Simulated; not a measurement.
# Charge state −1 of Cs_Sr in SrO (Fm-3m), part 2 of 2

Wanted: the geometry of Cs_Sr at charge −1 in SrO (Fm-3m), and the states that it brings. We take a cell of 54 host atoms with 1 Sr taken out and 1 Cs put in.

Plane-wave PAW DFT, r2SCAN; relaxation and single points of a defect supercell at fixed charge in a uniform background.

So far: The starting structure; Relaxing the atoms, r2SCAN.

**3. Single point**

Level of this step: plane-wave PAW DFT, r2SCAN; single point of a charged defect supercell on the structure relaxed with r2SCAN; PAW set soft_1.

The relaxed structure is kept and the sampling changed to a 2×2×2 shifted mesh. This run also reports how far each state near the gap is spread.

The sampling is now a 2×2×2 shifted mesh.

The input, qm1.point/input.yaml:

```yaml
crystal:
  checkpoint: "../qm1.relax.run"
  host: checkpoint
total_charge: -1
basis:
  ecutwfc: 500
  xc_grid: 2
hamiltonian:
  xc: r2scan
  pseudopotentials: { kind: paw, paw: { folder: soft_1 } }
kpoints:
  mp_grid: { grid: [2, 2, 2], shift: [0.5, 0.5, 0.5] }
scf:
  occupations: { method: fermi_dirac, width: 0.01 }
  max_iter: 60
output:
  forces: true
  eigenvalues: true
  charged_corrections:
    epsilon: 3.86
    static_epsilon: 21.43
    defect_position: [0.5, 0.5, 0.5]
  eigenstates: { localisation: true }
  populations: true
  band_densities: [{ bands: [v1, v1] }, { bands: [c1, c1] }]
  write_density: true
  write_potential: true
  volumetric_format: npy
  elf: true
checkpoint:
  read: "../qm1.relax.run"
  write: "../qm1.point.run"
  compress: false
  write_wavefunctions: false
  write_every: 100000
```

Run with:

```sh
$ dft run input.yaml --threads 4 --pin off --max-ram 15073MiB --backend cpu --events-out ev --progress --plain --runs-dir out
```

Numbers of over 12 decimals in the logs are rounded to 6 here.

Output:

```text
[...]
crystal.checkpoint: the structure is that of <dir>, a `relax` run, at its step 5: its result, under r2scan at a charge of -1 e; 54 atoms read, 0 with a starting moment; crystal.structure_sha256 for this input is
[...]
Crystal: 54 atoms, lattice volume = 927.516 Å³
Basis set: ecut = 500 eV, 23505 PW (Γ), exchange–correlation on 160×160×160 points (8 copies of the dense FFT grid, shifted against one another)
Bands: 270, of which v1, the nominal top of the filled ones, is band 216 counted from 1 (215 counted from 0)
Symmetry: 1 space group operations
[...]
k-points: 4 of 8 (time reversal used)
[...]
SCF iter   1: F=—  HF=-113548.267411 eV  |F-HF|=—  |Δ(HF+E_count)|=         —  Δρ=5.26e-4  dr2=2.72e-3  dr2_τ=1.43e-4  ethr=3.39e-7  ⟨swp⟩=9.0  Hψ=10426  notcnv=0  defer=39
eigensolver tolerance schedule calibrated: the retry pair's looser diagonalisation under-reported the residual by θ = 0.46 (0.12/decade); [...]
[...]
SCF iter   2: F=—  HF=-113548.266822 eV  |F-HF|=—  |Δ(HF+E_count)|=   5.89e-4  Δρ=2.55e-4  dr2=2.81e-4  dr2_τ=1.07e-4  ethr=3.39e-7  ⟨swp⟩=2.0  Hψ=1988  notcnv=0  defer=44
[...]
SCF iter   6: F=-113548.268503 eV  HF=-113548.268503 eV  |F-HF|=2.72e-8  |Δ(HF+E_count)|=   5.69e-8  Δρ=2.63e-6  dr2=4.64e-8  dr2_τ=8.15e-9  ethr=1.70e-11  ⟨swp⟩=22.2  Hψ=10268  notcnv=0
SCF 1 converged in 6 iterations: F = -113548.268503 eV  dr2 = 4.64e-8
[...]
SCF converged after 6 iterations
Free energy (F): -113548.268503 eV
[...]
Internal energy: -113548.268503 eV  (E = F + TS)
E sigma→0 (E₀):  -113548.268503 eV
Fermi energy:    9.769316 eV
[...]
--- Forces (eV/Å), atoms counted from 1 ---
  atom   1  Sr     0.00123860     0.00204144     0.00206516
  atom   2  O     -0.00347920    -0.00009167    -0.00215899
  [... 18 atoms left out ...]
  atom  21  Sr    -0.00184119    -0.00027968     0.00041219
  [... 1 atom left out ...]
  atom  23  Sr    -0.00128831    -0.00030897     0.00094952
  [... 3 atoms left out ...]
  atom  27  Cs    -0.00120233     0.00051173     0.00057309
  [... 2 atoms left out ...]
  atom  30  O     -0.00008343    -0.00166583     0.01102410
  [... 3 atoms left out ...]
  atom  34  O     -0.00205688     0.01176583    -0.00298639
  [... 1 atom left out ...]
  atom  36  O     -0.00893632    -0.00081513     0.00051783
  [... 2 atoms left out ...]
  atom  39  Sr    -0.00035787     0.00152173    -0.00008120
  [... 6 atoms left out ...]
  atom  46  O      0.01126103    -0.00299927    -0.00150740
  [... 1 atom left out ...]
  atom  48  O      0.00079846    -0.01000591    -0.00009829
  [... 3 atoms left out ...]
  atom  52  O      0.00159375     0.00087359    -0.01054682
  [... 2 atoms left out ...]
  max |Σ_I F_I| component: 3.09e-3 eV/Å
--- Charged-cell corrections in eV (Makov–Payne, q = -1.000 e, ε = 3.860 of the electrons, 21.430 with the ions) ---
[...]
E_corr1          = +0.552417  (monopole, q²α_M/2εL)
  F Makov-Payne    = n/a  (the rows are of the electrons' constant alone; dft place-levels tells what screens the charge)
[...]
--- Band table (eV) ---
[...]
[... further k-points left out ...]
--- Löwdin populations: 54 sites ---
  site symbol       q [e]
     0     Sr      8.3334
     1      O      7.3950
  [... 18 atoms left out ...]
    20     Sr      8.3305
  [... 1 atom left out ...]
    22     Sr      8.3305
  [... 3 atoms left out ...]
    26     Cs      8.1567
  [... 2 atoms left out ...]
    29      O      7.3903
  [... 3 atoms left out ...]
    33      O      7.3903
  [... 1 atom left out ...]
    35      O      7.3903
  [... 2 atoms left out ...]
    38     Sr      8.3306
  [... 6 atoms left out ...]
    45      O      7.3903
  [... 1 atom left out ...]
    47      O      7.3903
  [... 3 atoms left out ...]
    51      O      7.3903
  [... 2 atoms left out ...]
  spilling = 0.018299 (of n_electrons = 432.000000)
--- Band densities, each state counted as filled ---
  window                                       electrons  max residual (eV)  cut levels
  bands: [v1, v1]                               2.000000             2.5e-9           4
  bands: [c1, c1]                               2.000000             2.6e-4           0
```

It took 1.9 min on 4 threads of Arm Neoverse V2, shared host; peak memory 5.7 GiB.

In the SCF lines HF is the Harris–Foulkes energy and dr2 the Hartree energy of the density residual, in eV; the loop may stop once dr2 is under the threshold and the program's other checks hold. Hψ counts applications of the Hamiltonian.

Under r2SCAN at a 2×2×2 shifted mesh the largest force component on this structure is 0.01 eV/Å.

From eigenstates.tsv, first k-point; energies on the run's zero. The participation number counts the atoms that a state is spread over, of 54; bands count from 0.

```csv
spin,band,energy (eV),occupation,participation,largest share on,share
both,210,7.488,2.00,19.4,O30,0.07
both,211,7.522,2.00,24.1,O34,0.07
both,212,7.522,2.00,24.1,O46,0.07
both,213,7.919,2.00,9.4,O34,0.13
both,214,7.934,2.00,7.0,O34,0.21
both,215,7.934,2.00,6.9,O46,0.23
both,216,11.774,0.00,47.6,Cs27,0.03
both,217,11.877,0.00,48.8,Cs27,0.03
both,218,11.877,0.00,48.8,Cs27,0.03
both,219,12.329,0.00,46.7,Cs27,0.04
both,220,12.329,0.00,46.7,Cs27,0.04
```

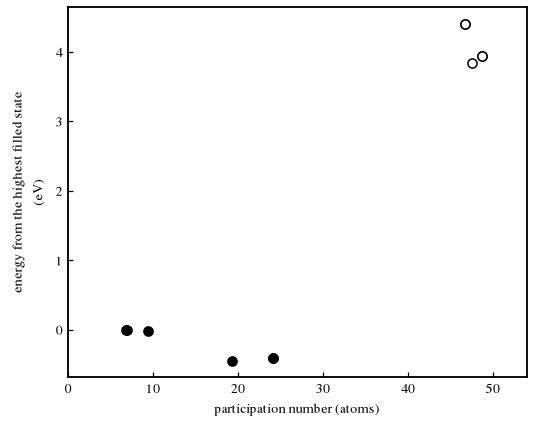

States next to the filling edge at the first k-point: energy against spread. Filled marks are occupied, open marks empty.

Under r2SCAN at the first k-point of a 2×2×2 shifted mesh, the highest filled state is spread over 7 of 54 atoms, and the lowest empty one, 3.84 eV above it, is spread over 48 of 54 atoms.

Löwdin populations of the atoms near the centre, and their excess over far atoms of the same element, which can also hold differences between inequivalent host sites (the log counts sites from 0):

```csv
atom,distance from the centre (Å),electrons,excess
Cs27,0.01,8.157,-
O46,2.80,7.390,0.011
O30,2.81,7.390,0.011
O48,2.81,7.390,0.011
O34,2.82,7.390,0.011
O52,2.82,7.390,0.011
O36,2.82,7.390,0.011
Sr21,3.63,8.331,-0.002
```

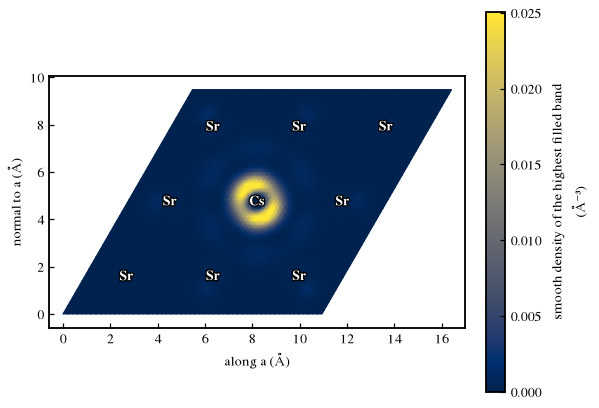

Smooth density of the highest filled band in the ac plane at fractional y = 0.500, through the centre, with atoms of Sr and Cs within 0.45 Å of it.

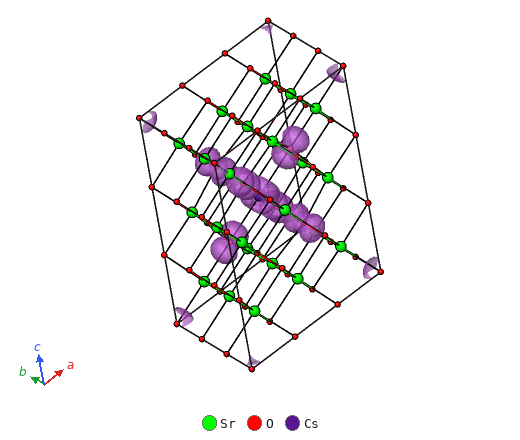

Surface of smooth density of the highest filled band = 0.018 Å⁻³, which holds about 70 % of the integral of its size. Bonds to atoms that aren't drawn are left out.

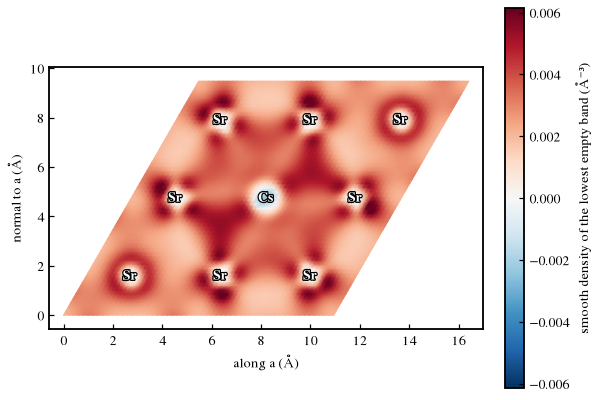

Smooth density of the lowest empty band in the ac plane at fractional y = 0.500, through the centre, with atoms of Sr and Cs within 0.45 Å of it.

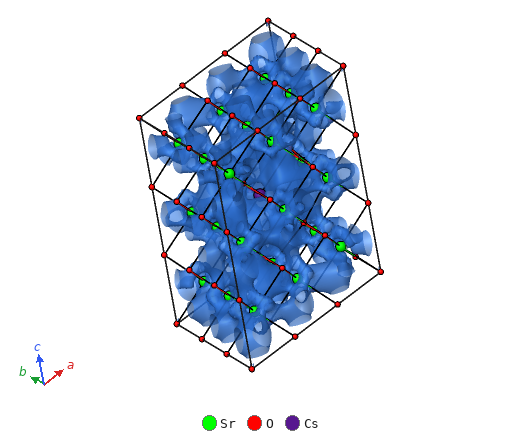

Surface of smooth density of the lowest empty band = 0.0029 Å⁻³, which holds about 50 % of the integral of its size. Bonds to atoms that aren't drawn are left out.

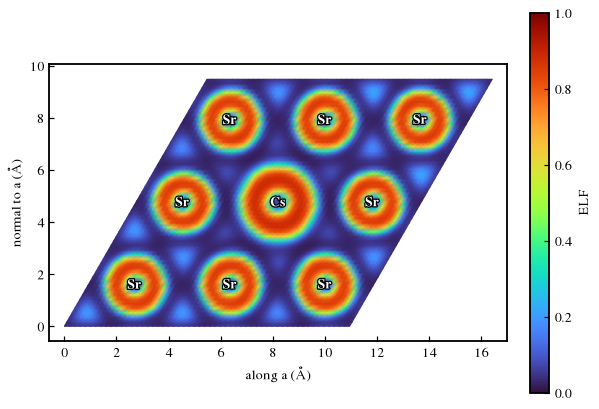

ELF in the ac plane at fractional y = 0.500, through the centre, with atoms of Sr and Cs within 0.45 Å of it. It is the smooth field of the valence electrons, not physical close to the nuclei.

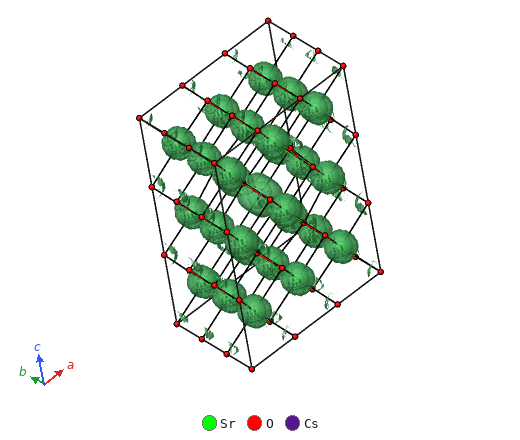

Surface of ELF = 0.82. Bonds to atoms that aren't drawn are left out.

From the caveats of place-levels on the r2SCAN run of this state at a 2×2×2 shifted mesh, each cut to its opening words:

- charge −1: it parts from the run at its places by a charge that spreads by about 2.3 Å along one vector (1.5 Å or more is wide), by its potential at epsilon 3.86, taken [...]
- charge −1: its alignment with the host at atomic sites is doubtful: the cell is too small to show whether the defect's potential has decayed: take a larger one

**4. What came out**

```yaml
charge: −1
total_moment: none, the run has no spin polarisation
energy_gained_in_the_first_finished_relaxation_of_this_state_as_set_up: 2.00 eV, from the randomly displaced start
largest_displacement_from_the_ideal_sites: 0.23 Å
neighbours_of_cs27: O 2.81, O 2.81, O 2.81, O 2.81, O 2.82, O 2.82 Å
move_of_cs27_off_its_site: 0.00 Å
highest_filled_state_at_the_first_k_point: spread over 7 of 54 atoms
lowest_empty_state_at_the_first_k_point: 3.84 eV above it, spread over 48 of 54 atoms
```

At charge −1 the cell relaxes by 2.00 eV from its start (a figure that depends in part on that start) in its first finished relaxation; after the last one (r2SCAN) atoms stand up to 0.23 Å from the ideal sites; at the first k-point the highest filled state is spread over 7 of 54 atoms and the lowest empty one lies 3.84 eV above it. place-levels (r2SCAN) holds charge −1 at 0 μB, and puts (0/−1) at 0.42 eV above the valence top, with a gap of 3.80 eV. The energy fell by 2.000 eV from the randomly displaced start; against the sites as typed, O34 ends farthest off, by 0.23 Å, once the mean shift is taken out. Against a neutral run at the same places, place-levels reads the difference in charge as wide (2.33 Å where it is widest against the cell, wide from 1.55 Å); the carrier so read can be that of either run. Limits: r2SCAN makes the gap too small and tends to spread out bound carriers; spin–orbit coupling, which can matter with heavy atoms, is left out.

[Logs are printed without paths, hosts, clocks, repeated set-up lines and the standing remarks that a program may print on its own settings, such as how far it seeks lower states.]

[Hosts, paths, dates, database ids (printed as entryN), source tags and the programs' standing remarks are cut or masked in the printed files.]

[A defect's name tells the site on which it was built; relaxed atoms can leave that site.]

[For some hosts the program warned that the k-mesh of the response run may be too coarse for force constants and the static dielectric constant; such warnings are not shown here.]
